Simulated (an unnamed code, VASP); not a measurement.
**Cross-check of BN (Qingsongite) between VASP and the unnamed code**

Wanted: the spread between two codes on one cell, functional and k mesh. Valence electrons are named where the data sets of a main pair hold unlike numbers.

Calculated with the unnamed code; plane waves, with VASP 6.6.1 beside it; band structure at PBE and single point at PBE.

**1. The starting structure**

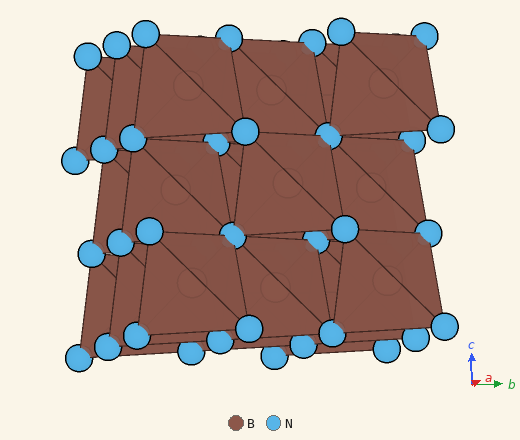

The starting structure, seen slightly off an axis (boron brown, nitrogen blue). 2×1×1 cells are drawn. This picture shows the conventional cell, with its axes. Some periodic images of atoms are drawn too.

**2. VASP: band structure, PBE**

The same path points are solved in both programs, so levels can be compared one by one.

Lines of VASP's logs that name or quote its potential files are left out.

The input, INCAR:

```
SYSTEM = BN
PREC = Accurate
ENCUT = 450
EDIFF = 1E-08
NELM = 100
ISMEAR = 0
SIGMA = 0.01
LREAL = .FALSE.
ALGO = Normal
GGA = PE
NBANDS = 10
LORBIT = 11
LWAVE = .TRUE.
LCHARG = .FALSE.
KPAR = 8
```

The input, POSCAR:

```
BN
1.0
    0.0000000000      1.8075000000      1.8075000000
    1.8075000000      0.0000000000      1.8075000000
    1.8075000000      1.8075000000      0.0000000000
B N
1 1
Direct
    0.0000000000      0.0000000000      0.0000000000
    0.2500000000      0.2500000000      0.2500000000
```

The input, KPOINTS:

```
Automatic mesh
0
Gamma
6 6 6
0 0 0
```

The input, KPOINTS_OPT:

```
Line mode
12
Line-mode
Reciprocal
  0.00000000   0.00000000   0.00000000 GAMMA
  0.50000000   0.00000000   0.50000000 X

  0.50000000   0.00000000   0.50000000 X
  0.50000000   0.25000000   0.75000000 W

  0.50000000   0.25000000   0.75000000 W
  0.37500000   0.37500000   0.75000000 K

  0.37500000   0.37500000   0.75000000 K
  0.00000000   0.00000000   0.00000000 GAMMA

  0.00000000   0.00000000   0.00000000 GAMMA
  0.50000000   0.50000000   0.50000000 L

  0.50000000   0.50000000   0.50000000 L
  0.62500000   0.25000000   0.62500000 U

  0.62500000   0.25000000   0.62500000 U
  0.50000000   0.25000000   0.75000000 W

  0.50000000   0.25000000   0.75000000 W
  0.50000000   0.50000000   0.50000000 L

  0.50000000   0.50000000   0.50000000 L
  0.37500000   0.37500000   0.75000000 K

  0.62500000   0.25000000   0.62500000 U
  0.50000000   0.00000000   0.50000000 X
```

Potentials, in the order of the species: B_GW and N_GW (PBE family, release 64).

Launch:

```
$ mpirun -np 8 vasp_std
```

Numbers of over 12 decimals in the logs are rounded to 6 here.

What it wrote:

```text
[banner, memory and clock lines left out]
running    8 mpi-ranks, on    1 nodes
 distrk:  each k-point on    1 cores,    8 groups
 distr:  one band on    1 cores,    1 groups

 POSCAR found type information on POSCAR B N
 POSCAR found :  2 types and       2 ions
|                                                                             |
|           W    W    AA    RRRRR   N    N  II  N    N   GGGG   !!!           |
|           W    W   A  A   R    R  NN   N  II  NN   N  G    G  !!!           |
|           W    W  A    A  R    R  N N  N  II  N N  N  G       !!!           |
|           W WW W  AAAAAA  RRRRR   N  N N  II  N  N N  G  GGG   !            |
|           WW  WW  A    A  R   R   N   NN  II  N   NN  G    G                |
|           W    W  A    A  R    R  N    N  II  N    N   GGGG   !!!           |
|                                                                             |
|     For optimal performance we recommend to set                             |
|       NCORE = 2 up to number-of-cores-per-socket                            |
|     NCORE specifies how many cores store one orbital (NPAR=cpu/NCORE).      |
|     This setting can greatly improve the performance of VASP for DFT.       |
|     The default, NCORE=1 might be grossly inefficient on modern             |
|     multi-core architectures or massively parallel machines. Do your        |
|     Unfortunately you need to use the default for GW and RPA                |
|     calculations (for HF NCORE is supported but not extensively tested      |
|     yet).                                                                   |
|                                                                             |

 LDA part: xc-table for (Slater+PW92), standard interpolation
 POSCAR, INCAR and KPOINTS ok, starting setup
 FFT: planning ... GRIDC
 FFT: planning ... GRID_SOFT
 FFT: planning ... GRID
 WAVECAR not read
 entering main loop
       N       E                     dE             d eps       ncg     rms          rms(c)
DAV:   1     0.226330249695E+02    0.22633E+02   -0.50297E+03   328   0.796E+02
DAV:   2    -0.175557361752E+02   -0.40189E+02   -0.37667E+02   386   0.228E+02
DAV:   3    -0.183782548566E+02   -0.82252E+00   -0.82105E+00   390   0.284E+01
DAV:   4    -0.183816949129E+02   -0.34401E-02   -0.34398E-02   388   0.202E+00
DAV:   5    -0.183817131880E+02   -0.18275E-04   -0.18275E-04   376   0.136E-01    0.605E+00
DAV:   6    -0.175349256469E+02    0.84679E+00   -0.28631E+00   432   0.142E+01    0.229E+00
DAV:   7    -0.174572398666E+02    0.77686E-01   -0.86786E-02   456   0.308E+00    0.118E+00
DAV:   8    -0.174430818392E+02    0.14158E-01   -0.38474E-02   458   0.197E+00    0.142E-01
DAV:   9    -0.174434976866E+02   -0.41585E-03   -0.10655E-03   362   0.313E-01    0.385E-02
DAV:  10    -0.174434987652E+02   -0.10786E-05   -0.91524E-05   378   0.104E-01    0.936E-03
DAV:  11    -0.174435032019E+02   -0.44367E-05   -0.70868E-06   376   0.260E-02    0.370E-03
DAV:  12    -0.174435030513E+02    0.15064E-06   -0.85156E-07   438   0.956E-03    0.451E-04
DAV:  13    -0.174435031029E+02   -0.51621E-07   -0.24996E-08   354   0.153E-03    0.738E-05
DAV:  14    -0.174435031159E+02   -0.12979E-07   -0.85091E-10   222   0.305E-04    0.288E-05
DAV:  15    -0.174435031148E+02    0.10536E-08   -0.73687E-11   208   0.137E-04
   1 F= -.17443503E+02 E0= -.17443503E+02  d E =-.132845E-64
 Start KPOINTS_OPT (optional k-point list driver)
k-point batch [1-16\120]
       N       E                     dE             ncg
DAV:   1     0.778711428609E+03   -0.42036E+04      320
DAV:   2     0.421034315268E+02   -0.73661E+03      376
DAV:   3     0.268690312728E+02   -0.15234E+02      398
DAV:   4     0.268068878965E+02   -0.62143E-01      368
DAV:   5     0.268064570656E+02   -0.43083E-03      400
DAV:   6     0.268064533108E+02   -0.37548E-05      378
DAV:   7     0.268064532681E+02   -0.42669E-07      416
DAV:   8     0.268064532690E+02    0.85248E-09      378
[...]
k-point batch [113-120\120]
       N       E                     dE             ncg
DAV:   1     0.364036577414E+04   -0.31437E+04      160
DAV:   2     0.331852715977E+04   -0.32184E+03      186
DAV:   3     0.331178902449E+04   -0.67381E+01      238
DAV:   4     0.331177361790E+04   -0.15407E-01      188
DAV:   5     0.331177356737E+04   -0.50522E-04      186
DAV:   6     0.331177356697E+04   -0.40781E-06      206
DAV:   7     0.331177356696E+04   -0.17403E-08      212
 writing wavefunctions
```

From OUTCAR (step 2):

```text
ion  position               nearest neighbor table
   1  0.000  0.000  0.000-   2 1.57   2 1.57   2 1.57   2 1.57
   2  0.250  0.250  0.250-   1 1.57   1 1.57   1 1.57   1 1.57

  LATTYP: Found a face centered cubic cell.
 ALAT       =     3.6150000000

 Subroutine GETGRP returns: Found 24 space group operations
 (whereof 24 operations were pure point group operations)

The static configuration has the point symmetry T_d .

 Found     16 irreducible k-points:

   k-points           NKPTS =     16   k-points in BZ     NKDIM =     16   number of bands    NBANDS=     10

   dimension x,y,z NGX =    18 NGY =   18 NGZ =   18
   dimension x,y,z NGXF=    36 NGYF=   36 NGZF=   36

   ENCUT  =  450.0 eV  33.07 Ry    5.75 a.u.   4.42  4.42  4.42*2*pi/ulx,y,z

   NELECT =       8.0000    total number of electrons

 k-points in reciprocal lattice and weights: Automatic mesh
   0.00000000  0.00000000  0.00000000       0.005
   0.16666667  0.00000000  0.00000000       0.037
   0.33333333  0.00000000  0.00000000       0.037
   0.50000000  0.00000000  0.00000000       0.019
   0.16666667  0.16666667  0.00000000       0.028
   0.33333333  0.16666667  0.00000000       0.111
   0.50000000  0.16666667  0.00000000       0.111
  -0.33333333  0.16666667  0.00000000       0.111
  -0.16666667  0.16666667  0.00000000       0.056
[...]
-0.33333333  0.33333333  0.16666667       0.111
  -0.33333333  0.50000000  0.16666667       0.056

 average (electrostatic) potential at core
       1 -24.4177       2 -59.3431

 E-fermi :   7.5842

 k-point     1 :       0.0000    0.0000    0.0000
  band No.  band energies     occupation
      1     -12.7698      2.00000
      2       7.4659      2.00000
      3       7.4659      2.00000
      4       7.4659      2.00000
      5      16.2837      0.00000
      6      16.2837      0.00000
      7      16.2837      0.00000
      8      17.8070      0.00000
      9      32.2098      0.00000
    ...

 k-point     2 :       0.1667    0.0000    0.0000
  band No.  band energies     occupation
      1     -12.1008      2.00000
      2       4.4523      2.00000
      3       6.8429      2.00000
      4       6.8429      2.00000
      5      16.8071      0.00000
      6      17.1956      0.00000
      7      17.1956      0.00000
      8      19.7010      0.00000
      9      31.4651      0.00000
    ...

 k-point     3 :       0.3333    0.0000    0.0000
  band No.  band energies     occupation
      1     -10.2379      2.00000
      2      -0.4052      2.00000
      3       5.9031      2.00000
      4       5.9031      2.00000
      5      17.3685      0.00000
      6      18.1189      0.00000
      7      18.1189      0.00000
      8      22.0030      0.00000
      9      30.6953      0.00000
    ...

  Total       -0.0438754     -0.0438754     -0.0438754      0.0000000      0.0000000     -0.0000000
  in kB       -5.9520477     -5.9520477     -5.9520477      0.0000000      0.0000000     -0.0000000
  external PRESSURE =      -5.9520477 kB  Pullay stress =       0.0000000 kB

  energy-cutoff  :      450.00
  volume of cell :       11.81
      direct lattice vectors                 reciprocal lattice vectors
     0.000000000  1.807500000  1.807500000    -0.276625173  0.276625173  0.276625173
     1.807500000  0.000000000  1.807500000     0.276625173 -0.276625173  0.276625173
     1.807500000  1.807500000  0.000000000     0.276625173  0.276625173 -0.276625173

 POSITION                                       TOTAL-FORCE (eV/Angst)
 -----------------------------------------------------------------------------------
      0.00000      0.00000      0.00000        -0.000000     -0.000000     -0.000000
      0.90375      0.90375      0.90375         0.000000      0.000000      0.000000
 -----------------------------------------------------------------------------------
    total drift:                                0.000001      0.000001      0.000001

  FREE ENERGIE OF THE ION-ELECTRON SYSTEM (eV)
  ---------------------------------------------------
  free  energy   TOTEN  =       -17.4435031148 eV

  energy  without entropy=      -17.4435031148  energy(sigma->0) =      -17.44350311

 total charge
# of ion       s       p       d       tot
------------------------------------------
    1        0.641   1.258   0.000   1.898
    2        1.177   2.687   0.000   3.864
--------------------------------------------------
tot          1.818   3.945   0.000   5.763

[... 3 further parts left out ...]
```

The run ends at a pressure of -0.60 GPa.

**3. The unnamed code: band structure, PBE**

The unnamed code runs on its default PAW (the set named soft_2) files.

The same cell, functional, mesh and smearing now go to the unnamed code, which takes its cutoff from its data sets.

The input, input.yaml:

```yaml
crystal:
  lattice:
    - [0.0, 1.8075, 1.8075]
    - [1.8075, 0.0, 1.8075]
    - [1.8075, 1.8075, 0.0]
  atoms:
    - { symbol: B, position: [0.0, 0.0, 0.0] }
    - { symbol: "N", position: [0.25, 0.25, 0.25] }
hamiltonian:
  xc: pbe
  pseudopotentials: { kind: paw }
kpoints:
  mp_grid: { grid: [6, 6, 6] }
  band_path:
    path:
      - [0.0, 0.0, 0.0]
      - [0.18182, 0.0, 0.18182]
      - [0.36364, 0.0, 0.36364]
      - [0.5, 0.0, 0.5]
      - [0.5, 0.09091, 0.59091]
      - [0.5, 0.18182, 0.68182]
      - [0.5, 0.25, 0.75]
      - [0.45455, 0.29545, 0.75]
      - [0.40909, 0.34091, 0.75]
      - [0.375, 0.375, 0.75]
      - [0.20455, 0.20455, 0.40909]
      - [0.06818, 0.06818, 0.13636]
      - [0.04545, 0.04545, 0.04545]
      - [0.22727, 0.22727, 0.22727]
      - [0.40909, 0.40909, 0.40909]
      - [0.51136, 0.47727, 0.51136]
      - [0.55682, 0.38636, 0.55682]
      - [0.60227, 0.29545, 0.60227]
      - [0.61364, 0.25, 0.63636]
      - [0.56818, 0.25, 0.68182]
      - [0.51136, 0.25, 0.73864]
      - [0.5, 0.29545, 0.70455]
      - [0.5, 0.38636, 0.61364]
      - [0.5, 0.47727, 0.52273]
      - [0.47727, 0.47727, 0.54545]
      - [0.43182, 0.43182, 0.63636]
      - [0.38636, 0.38636, 0.72727]
      - [0.60227, 0.20455, 0.60227]
      - [0.55682, 0.11364, 0.55682]
      - [0.5, 0.0, 0.5]
    npoints: 1
scf:
  occupations: { method: gaussian, width: 0.01 }
  n_extra_bands: 7
output:
  forces: true
  stress: true
  eigenvalues: true
```

Launch:

```
$ dft run input.yaml --threads 2 --pin off --max-ram 4608MiB --backend cpu --events-out ev --progress --plain --runs-dir out
```

What it wrote:

```text
scf.n_extra_bands = 7 over 4 filled bands (N_el = 8.0): the run solves 11 bands
Engine: dft, aarch64-unknown-linux-gnu
Pseudopotentials: kind: paw
Pseudopotential: B, paw, valence charge 3, recommended cutoff 420 eV (normal), B.paw
Pseudopotential: N, paw, valence charge 5, recommended cutoff 420 eV (normal), N.paw
Functional definition: PBE
  parameter kappa = 0.804
  parameter beta = 0.066725
  exchange = pbe_x(kappa = kappa, mu = beta*pi^2/3)
  correlation = pbe_c(beta = beta)
Crystal: 2 atoms, lattice volume = 11.810 Å³
Basis set: ecut = 420 eV, 259 PW (Γ), exchange–correlation on 36×36×36 points (8 copies of the dense FFT grid, shifted against one another)
Bands: 11, of which v1, the nominal top of the filled ones, is band 4 counted from 1 (3 counted from 0)
Symmetry: 24 space group operations
Space group: F-43m (ITA 216), of the structure as read, at distance tolerance 2.3e-5 Å
k-points: 16 of 216 (time reversal used)
Non-local potential: B, projectors of the file, l = 0: 2, l = 1: 2, l = 2: 1
Non-local potential: N, projectors of the file, l = 0: 2, l = 1: 2, l = 2: 1
PAW form: soft (Blöchl's): semilocal exchange-correlation on the pseudo side does not see the compensation charge
PAW one-centre angular grid: B, 110 points (default); XC on 64 Gauss nodes
PAW one-centre angular grid: N, 110 points (default); XC on 64 Gauss nodes
Initial density: superposition of atomic densities (neutral atoms: chi_scale 0, normalization atom), corrected by the library's trained network
Initial wavefunctions: pseudopotential atomic-orbital guess
Functional: x = pbe(κ = 0.804, μ = 0.219515), c = pbe(β = 0.066725)
SCF iter   1: F=—  HF=-542.270761 eV  |F-HF|=—  |Δ(HF+E_count)|=         —  Δρ=1.69e-3  dr2=1.97e-4  ethr=1.77e-3  ⟨swp⟩=5.3  Hψ=984  notcnv=0
preconditioner: auto → none  [insulator: Δε(μ)=4.474 eV  Ē_g=25.340 eV  σ=0.010 eV  W_gap=1.00  n_scr=0 (ndim 8)  ℏωp=30.6 eV  f_vac=0.000  D(μ)=0.00/eV (n_scr^D=0)  ε∞_Penn≈2.5]
SCF iter   2: F=—  HF=-542.270878 eV  |F-HF|=—  |Δ(HF+E_count)|=   1.17e-4  Δρ=8.45e-4  dr2=4.28e-5  ethr=2.47e-6  ⟨swp⟩=2.6  Hψ=438  notcnv=0  defer=40
SCF iter   3: F=—  HF=-542.270940 eV  |F-HF|=—  |Δ(HF+E_count)|=   6.23e-5  Δρ=7.33e-5  dr2=2.51e-7  ethr=5.35e-7  ⟨swp⟩=2.1  Hψ=246  notcnv=0  defer=40
iter 4 did not close the SCF: its close was put off for the readings that it lacked (scf_convergence_deferred on its scf_iter line)
SCF iter   4: F=-542.270940 eV  HF=-542.270940 eV  |F-HF|=1.02e-8  |Δ(HF+E_count)|=   3.29e-7  Δρ=1.86e-5  dr2=1.01e-8  ethr=3.14e-9  ⟨swp⟩=2.5  Hψ=196  notcnv=0  defer=40
iter 5 did not close the SCF: its close was put off for the readings that it lacked (scf_convergence_deferred on its scf_iter line)
SCF iter   5: F=-542.270940 eV  HF=-542.270940 eV  |F-HF|=1.60e-11  |Δ(HF+E_count)|=   1.21e-8  Δρ=8.88e-7  dr2=4.81e-11  ethr=1.27e-10  ⟨swp⟩=2.3  Hψ=191  notcnv=0  defer=40
SCF iter   6: F=-542.270940 eV  HF=-542.270940 eV  |F-HF|=1.14e-13  |Δ(HF+E_count)|=  3.18e-12  Δρ=9.76e-8  dr2=4.33e-13  ethr=1.00e-12  ⟨swp⟩=4.0  Hψ=678  notcnv=0
SCF 1 converged in 6 iterations: F = -542.270940 eV  dr2 = 4.33e-13
  greatest PAW one-centre occupation: 0.787 electrons in one spin orbital (limit 2), on the N atom at site 1 (counted from 0), in its partial waves of l = 0
NSCF: frozen V_eff on 30 k-points
SCF converged after 6 iterations
Free energy (F): -542.270940 eV
Harris-Foulkes:  -542.270940 eV  (|F-HF|=1.14e-13)
Internal energy: -542.270940 eV  (E = F + TS)
E sigma→0 (E₀):  -542.270940 eV
Fermi energy:    13.417343 eV
--- Per-component energies (eV) ---
  E_band       = 26.463329
  E_kinetic    = 185.645334
  E_local      = -175.329853  (includes V_loc(G=0)·N_el)
  E_nonlocal   = 56.576074
  E_hartree    = 49.124757
  E_xc         = -93.447160
  E_vxc        = -116.230993  (∫ρ·V_xc dr)
  E_paw        = -206.455546  (= ΣΔE_a)
  E_vpaw       = -22.446853  (= ΣTr[D̂ρ^β])
  E_aug_tail   = 0.000103  (compensation charges beyond the density's cutoff)
  E_ewald      = -358.384650
  E_smearing   = -0.000000  (= −TS)
  E_closure    = 0.000000  (closes the sum)
  Σ components = -542.270940   (vs F -542.270940, Δ=0.00e0)
--- Forces (eV/Å), atoms counted from 1 ---
  atom   1  B      0.00000000    -0.00000000     0.00000000
  atom   2  N     -0.00000000    -0.00000000     0.00000000
  max |Σ_I F_I| component: 6.01e-16 eV/Å
--- Stress (GPa, compression-positive) ---
        3.082413       0.000000      -0.000000
       -0.000000       3.082413       0.000000
       -0.000000       0.000000       3.082413
  P = ⅓ Tr σ = 3.0824 GPa (30.824 kbar)
--- Band table (eV; the first three rows and the last of 16) ---
  k-point 0: bands = [-9.0504, 11.1824, 11.1824, 11.1824, 20.0111, 20.0111, 20.0111, 21.5036, ... 3 higher]
  k-point 1: bands = [-8.3802, 8.1719, 10.5631, 10.5631, 20.5247, 20.9210, 20.9210, 23.4065, ... 3 higher]
  k-point 2: bands = [-6.5166, 3.3148, 9.6213, 9.6213, 21.0835, 21.8437, 21.8437, 25.7085, ... 3 higher]
  k-point 15: bands = [-3.2369, 2.9909, 4.9890, 5.0340, 18.9595, 23.2057, 26.2551, 27.9680, ... 3 higher]
```

It took 0.87 s on 2 threads of Arm Neoverse N1, shared host; peak memory 0.22 GiB; 1.2 s of CPU time.

**4. Comparison**

Known differences besides the potentials themselves: the cutoff is 420 eV in the unnamed code and 450 eV in VASP; VASP leaves aspherical gradient terms in its spheres out (LASPH is not set), the unnamed code keeps them. Total energies have different zeros and are not compared.

The two programs side by side:

```csv
quantity,unnamed code,VASP,difference
gap over the path points (eV),4.470,4.458,+0.012
```

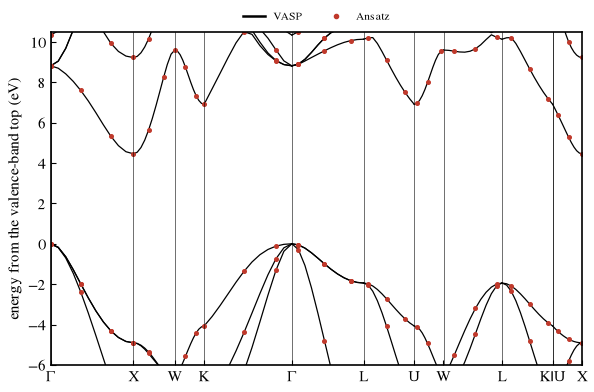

Bands from VASP (lines) and levels from the unnamed code (dots). Dots without a line are higher empty bands that the VASP plot leaves out.

Levels at points of the path, from each program's valence-band top (eV; 3 filled, then empty):

```csv
k (reciprocal lattice),unnamed code,VASP
0.000 0.000 0.000,0.00 0.00 0.00 8.83 8.83 8.83,0.00 0.00 0.00 8.82 8.82 8.82
0.182 0.000 0.182,-2.39 -1.99 -1.99 7.60 11.69 11.69,-2.40 -1.99 -1.99 7.59 11.68 11.68
0.364 0.000 0.364,-6.81 -4.32 -4.32 5.34 9.95 16.24,-6.81 -4.32 -4.32 5.33 9.93 16.25
0.500 0.000 0.500,-8.92 -4.91 -4.91 4.47 9.24 17.92,-8.92 -4.91 -4.91 4.46 9.23 17.93
0.500 0.091 0.591,-8.69 -5.43 -5.36 5.63 10.16 17.01,-8.70 -5.43 -5.36 5.62 10.14 17.02
0.500 0.182 0.682,-8.06 -6.37 -6.26 8.24 12.47 14.63,-8.07 -6.38 -6.27 8.23 12.46 14.64
0.500 0.250 0.750,-7.59 -6.96 -6.50 9.61 13.29 14.51,-7.59 -6.97 -6.51 9.60 13.31 14.51
0.455 0.295 0.750,-7.85 -7.29 -5.57 8.76 13.21 14.24,-7.85 -7.30 -5.58 8.75 13.21 14.25
0.409 0.341 0.750,-8.07 -7.59 -4.42 7.35 12.94 15.28,-8.08 -7.60 -4.42 7.34 12.94 15.29
0.375 0.375 0.750,-8.13 -7.66 -4.08 6.92 12.88 15.82,-8.13 -7.67 -4.08 6.91 12.87 15.83
```

Among the levels compared at these points, filled levels agree within 7 meV and empty ones within 17 meV. Not compared: the pressure (VASP's GW data sets at this cutoff don't carry it).

**5. Other set-ups**

Further runs change the set-up of one program: the unnamed code's method, potentials or start, or VASP's data sets, cutoff or form of LDA. The table gives that difference for each run.

```csv
run,gap over the path points (eV)
as above,0.012
The unnamed code's all-electron LAPW method,0.0078
The unnamed code's larger PAW set (cutoff 900 eV),0.0073
norm-conserving potentials (cutoff 1240 eV),0.0052
```

Wall times of the further runs, in the table's order: the unnamed code 4.8 s, the unnamed code 2.1 s and the unnamed code 1.9 s, on 2 threads of Arm Neoverse N1, shared host.

(Continued in part 2 of 2.)

[Lines on the potential files, build, host, timing and source positions are cut from VASP's logs without a mark.]

[Logs are printed without paths, hosts, clocks, repeated set-up lines and the standing remarks that a program may print on its own settings, such as how far it seeks lower states.]

[Hosts, paths, dates, database ids (printed as entryN), source tags and the programs' standing remarks are cut or masked in the printed files.]
